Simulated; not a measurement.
# How many bands does the GW gap of InAgTe2 (I-42d) need?, part 2 of 2

How do accuracy and time trade against each other in G0W0 on InAgTe2 (I-42d)?

G0W0 on PBE, plane waves, PAW; PAW set soft_1. Known limits of the many-body steps: not at the basis limit; screening runs away on this mesh; d shell near the gap, gap tends to lie low; no spin-orbit coupling; coarse k mesh.

So far. Step 4 (993 empty bands, screening to 140 eV): Against the run with 4×4×4 mesh, 461 empty bands, screening to 84 eV, PAW set soft_1 files, the gap moves by −0.04 eV.

In doubt: one-shot GW on d or f shells is unsure (steps 2, 3, 4, 5, 6, 7), so the values of those runs are not to be relied on.

### Step 5. Changing the k mesh: 2×2×2 mesh, 461 empty bands, screening to 84 eV, PAW set soft_1 files

Only the mesh changes. It samples the long-range screening, which converges on its own terms. Bands and cutoff differ from the step before, so it is read against an earlier run that matches them.

Input file input.yaml:

```yaml
crystal:
  lattice:
    - [-3.2336, 3.2336, 6.31655]
    - [3.2336, -3.2336, 6.31655]
    - [3.2336, 3.2336, -6.31655]
  atoms:
    - { symbol: In, position: [0.5, 0.5, 0.0] }
    - { symbol: In, position: [0.25, 0.75, 0.5] }
    - { symbol: Ag, position: [0.0, 0.0, 0.0] }
    - { symbol: Ag, position: [0.75, 0.25, 0.5] }
    - { symbol: Te, position: [0.375, 0.3868, 0.5118] }
    - { symbol: Te, position: [0.6132, 0.125, 0.9882] }
    - { symbol: Te, position: [0.875, 0.8632, 0.4882] }
    - { symbol: Te, position: [0.1368, 0.625, 0.0118] }
kpoints:
  mp_grid: { grid: [2, 2, 2] }
hamiltonian:
  xc: pbe
  pseudopotentials: { kind: paw, paw: { folder: soft_1 } }
scf:
  occupations: { method: fixed }
gw:
  n_empty_bands: 461
  ecut_chi: 84
  qp_bands: [v2, c2]
  qp_kpoints: band_edges
  screening: { model: contour_deformation }
```

On the command line:

```
> dft run input.yaml --threads 3 --pin off --max-ram 92160MiB --backend cuda --events-out ev --progress --plain --runs-dir out --devices 1 --max-vram 13GiB
```

Numbers of over 12 decimals in the logs are rounded to 6 here.

Output:

```text
GPUs: using 1 of 1 available (devices: 1).
[...]
concurrent solve slots: 2 of 3 are kept, ahead of what memory takes: no pass of the eigensolver takes more rounds on 2
[...]
GPU FFT provider: cuFFT
GPU libraries: cuBLAS 13.8.2, cuFFT 12.4.0, cuSOLVER 12.3.4
Crystal: 8 atoms, lattice volume = 264.188 Å³
Basis set: ecut = 420 eV, 5149 PW (Γ)
[...]
1    66      8.9404    -9.4287    -3.7519   -13.3109  0.7406     9.0715     9.0708  root
[...]
3    63      6.7398   -19.0484     2.5070   -16.1586  0.7134     6.3474     6.3569  root
     3    64      6.7398   -19.0484     2.5070   -16.1586  0.7134     6.3474     6.3569  root
     3    65      9.5918   -10.1113    -3.5883   -13.8032  0.7363     9.6958     9.6953  root
     3    66      9.5918   -10.1113    -3.5883   -13.8032  0.7363     9.6958     9.6953  root
[key lines of the parts left out:]
SCF converged after 9 iterations
Free energy (F): -54299.019383 eV
Fermi energy:    7.667135 eV
```

Elapsed: 13 s, on 1 × NVIDIA H100 80GB HBM3 (shared by 6 runs) with 3 threads of AMD EPYC 7R13 (Zen 3), shared host; peak memory 1.5 GiB; 17 s of CPU time.

Numbers from this step:

| Item | Value |
| --- | --- |
| bands summed | 525 |
| RPA ε∞ on this mesh (eigenvalues) | 96.74, 96.74, 174.4 |
| plane waves in the screening matrix | 445 |
| G0W0 gap on the mesh | 0.8536 eV |
| k of the valence top | 0, 0, 0 |
| k of the conduction bottom | 0, 0, 0 |
| starting gap on the mesh | 0.4070 eV |
| least direct G0W0 gap on the computed points | 0.8536 eV |

Against the run with 4×4×4 mesh, 461 empty bands, screening to 84 eV, PAW set soft_1 files, the gap moves by −0.10 eV.

### Step 6. Changing the frequency model: 4×4×4 mesh, 461 empty bands, screening to 84 eV, plasmon pole, PAW set soft_1 files

A plasmon pole stands in for the full frequency dependence of the screening; this run shows what that costs in accuracy.

Edit input.yaml of step 5 so:

```diff
@@ -15,3 +15,3 @@
 kpoints:
-  mp_grid: { grid: [2, 2, 2] }
+  mp_grid: { grid: [4, 4, 4] }
 hamiltonian:
@@ -26,2 +26,2 @@
   qp_kpoints: band_edges
-  screening: { model: contour_deformation }
+  screening: { model: godby_needs }
```

Output:

```text
GPUs: using 1 of 1 available (devices: 1).
[...]
GPU FFT provider: cuFFT
GPU libraries: cuBLAS 13.8.2, cuFFT 12.4.0, cuSOLVER 12.3.4
Crystal: 8 atoms, lattice volume = 264.188 Å³
Basis set: ecut = 420 eV, 5149 PW (Γ)
Bands: 77, of which v1, the nominal top of the filled ones, is band 64 counted from 1 (63 counted from 0)
Symmetry: 8 space group operations
[...]
k-points: 13 of 64 (time reversal used)
[...]
1    66      9.9327    -9.3457    -3.5711   -13.1291  0.8026    10.1452    10.1448  root
[...]
12    63      6.7253   -18.9148     2.2370   -16.1838  0.7857     6.2297     6.2314  root
    12    64      6.7253   -18.9148     2.2370   -16.1838  0.7857     6.2297     6.2314  root
    12    65      9.5827   -10.2355    -3.3603   -13.8127  0.8010     9.7999     9.7995  root
    12    66      9.5827   -10.2355    -3.3603   -13.8127  0.8010     9.7999     9.7995  root
[key lines of the parts left out:]
SCF converged after 9 iterations
Free energy (F): -54299.237822 eV
Fermi energy:    7.648886 eV
```

It took 74 s on 1 × NVIDIA H100 80GB HBM3 (shared by 6 runs) with 3 threads; peak memory 3.3 GiB; 2.5 min of CPU time.

This step gave:

| Property | Result |
| --- | --- |
| bands summed | 525 |
| plasmon-pole fit frequency | 25.85 eV |
| RPA ε∞ on this mesh (eigenvalues) | 19.96, 19.96, 29.13 |
| plane waves in the screening matrix | 445 |
| G0W0 gap on the mesh | 1.019 eV |
| k of the valence top | 0, 0, 0 |
| k of the conduction bottom | 0, 0, 0 |
| starting gap on the mesh | 0.4179 eV |
| least direct G0W0 gap on the computed points | 1.019 eV |

Against the run with 4×4×4 mesh, 461 empty bands, screening to 84 eV, PAW set soft_1 files, the gap moves by +0.07 eV.

### Step 7. Changing the files: 4×4×4 mesh, 461 empty bands, screening to 84 eV, hard PAW files

Other atomic data (hard PAW) test the pseudisation: the cutoff goes from 420 to 710 eV and the valence electrons from 128 to 144, which opens shells that were frozen.

This step: G0W0 on PBE, plane waves, PAW.

Edit input.yaml of step 6 so:

```diff
@@ -18,3 +18,3 @@
   xc: pbe
-  pseudopotentials: { kind: paw, paw: { folder: soft_1 } }
+  pseudopotentials: { kind: paw, source: dft }
 scf:
@@ -26,2 +26,2 @@
   qp_kpoints: band_edges
-  screening: { model: godby_needs }
+  screening: { model: contour_deformation }
```

Output:

```text
GPUs: using 1 of 1 available (devices: 1).
[...]
GPU FFT provider: cuFFT
GPU libraries: cuBLAS 13.8.2, cuFFT 12.4.0, cuSOLVER 12.3.4
Crystal: 8 atoms, lattice volume = 264.188 Å³
Basis set: ecut = 710 eV, 11347 PW (Γ)
Bands: 87, of which v1, the nominal top of the filled ones, is band 72 counted from 1 (71 counted from 0)
Symmetry: 8 space group operations
[...]
k-points: 13 of 64 (time reversal used)
[...]
1    74     10.9025    -9.3321    -3.5969   -13.1138  0.7349    11.0908    11.0872  root
[...]
12    71      7.6938   -18.8918     2.3193   -16.1606  0.7104     7.2352     7.2820  root
    12    72      7.6938   -18.8918     2.3193   -16.1606  0.7104     7.2352     7.2820  root
    12    73     10.5524   -10.2188    -3.3896   -13.7950  0.7350    10.7424    10.7389  root
    12    74     10.5524   -10.2188    -3.3896   -13.7950  0.7350    10.7424    10.7389  root
[key lines of the parts left out:]
SCF converged after 9 iterations
Free energy (F): -61077.079170 eV
Fermi energy:    8.617269 eV
```

Wall time 2.2 min (1 × NVIDIA H100 80GB HBM3 (shared by 6 runs) with 3 threads); peak memory 3.4 GiB; 3.3 min of CPU time.

Numbers from this step:

| Quantity | Value |
| --- | --- |
| bands summed | 533 |
| RPA ε∞ on this mesh (eigenvalues) | 19.85, 19.85, 28.89 |
| plane waves in the screening matrix | 445 |
| G0W0 gap on the mesh | 0.9500 eV |
| k of the valence top | 0, 0, 0 |
| k of the conduction bottom | 0, 0, 0 |
| starting gap on the mesh | 0.4197 eV |
| least direct G0W0 gap on the computed points | 0.9500 eV |

Against the run with 4×4×4 mesh, 461 empty bands, screening to 84 eV, PAW set soft_1 files, the gap moves by +0.001 eV.

### Step 8. Convergence and cost

Times are wall times on 1 × NVIDIA H100 80GB HBM3 (shared by 6 runs) with 3 threads of AMD EPYC 7R13 (Zen 3), shared host, good to a factor of about two.

```
 mesh           files            frequency  bands summed  cutoff (eV)  start (eV)  G0W0 (eV)     time  host memory (GiB)
4×4×4  PAW set soft_1  contour deformation           227           42       0.418      0.960     43 s                1.5
4×4×4  PAW set soft_1  contour deformation           525           84       0.418      0.949     72 s                2.4
4×4×4  PAW set soft_1  contour deformation          1057          140       0.418      0.913  3.1 min                4.9
2×2×2  PAW set soft_1  contour deformation           525           84       0.407      0.854     13 s                1.5
4×4×4  PAW set soft_1         plasmon pole           525           84       0.418      1.019     74 s                3.3
4×4×4        hard PAW  contour deformation           533           84       0.420      0.950  2.2 min                3.4
```

How the two edges are built up, in eV (the quasiparticle level is the starting level plus Σx plus Σc less Vxc):

```
       run               edge  start      Σx     Σc     Vxc     Z    QP
 227 bands        valence top   7.65  -19.78   2.13  -17.67  0.73  7.67
 227 bands  conduction bottom   8.07  -10.31  -2.93  -13.81  0.75  8.63
 525 bands        valence top   7.65  -19.78   1.80  -17.67  0.72  7.33
 525 bands  conduction bottom   8.07  -10.31  -3.28  -13.81  0.75  8.28
1057 bands        valence top   7.65  -19.78   1.63  -17.67  0.72  7.17
1057 bands  conduction bottom   8.07  -10.31  -3.49  -13.81  0.75  8.08
```

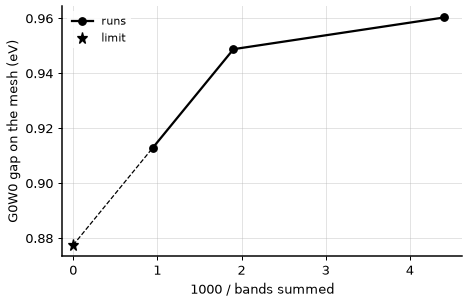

The gap against one over the number of bands; the dashed line carries the two highest rungs to the limit.

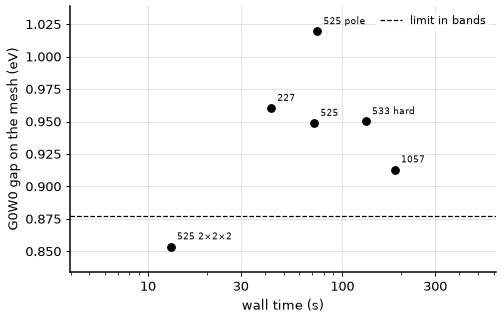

Result against wall time.

### Step 9. Outcome

| Property | Result |
| --- | --- |
| 227 bands, 42 eV | 0.960 eV |
| 525 bands, 84 eV | 0.949 eV |
| 1057 bands, 140 eV | 0.913 eV |
| estimated limit in bands and cutoff | 0.88 eV |
| mesh and start | 4×4×4, PBE |

What this shows: A line in one over the bands through the two highest rungs gives 0.88 eV, −0.04 eV from the top rung; the pair below gives 0.94 eV, so the estimate is still falling. The rungs stand 0.08 eV (227 bands), 0.07 eV (525 bands) and 0.04 eV (1057 bands) from it. From 227 to 1057 bands the gap moves by −0.05 eV while the time grows 4.3-fold. Σc changes by −0.51 eV at the valence top and −0.55 eV at the conduction bottom, so the levels themselves move more than the gap between them. On the 2×2×2 mesh in place of 4×4×4 the gap differs by −0.10 eV, of which −0.01 eV is already in the start. The plasmon-pole model gives +0.07 eV against contour deformation, 13 % of the correction, and saved no time in this program. Hard PAW files move the gap by +0.001 eV at equal bands and cutoff, +0.002 eV of it in the start. The 4×4×4 mesh is coarse for this cell (its supercell is 31 Å along the shortest edge). The RPA ε∞ on it, from the PBE start, is 19.94 and 29.12; such meshes misread the long-range screening, most where the gap is narrow. A d shell, filled or nearly so, lies near the gap. One-shot GW converges very slowly in bands there, not always from below, and on a semilocal start the gap tends to come out low; starts rich in exact exchange can overshoot instead. The many-body steps are scalar-relativistic: spin-orbit coupling is not in them.

[Paths, hosts, dates, memory and timing lines, banners, echoed tables and standing remarks are left out of the program output.]

[Logs are printed without paths, hosts, clocks, repeated set-up lines and the standing remarks that a program may print on its own settings, such as how far it seeks lower states.]

[Runs of the session that timed out or met a known fault of the program may be left out.]

[Cells called generated may have been cut or substituted from an entry of the Crystallography Open Database or the Materials Project.]

[Hosts, paths, dates, database ids (printed as entryN), source tags and the programs' standing remarks are cut or masked in the printed files.]
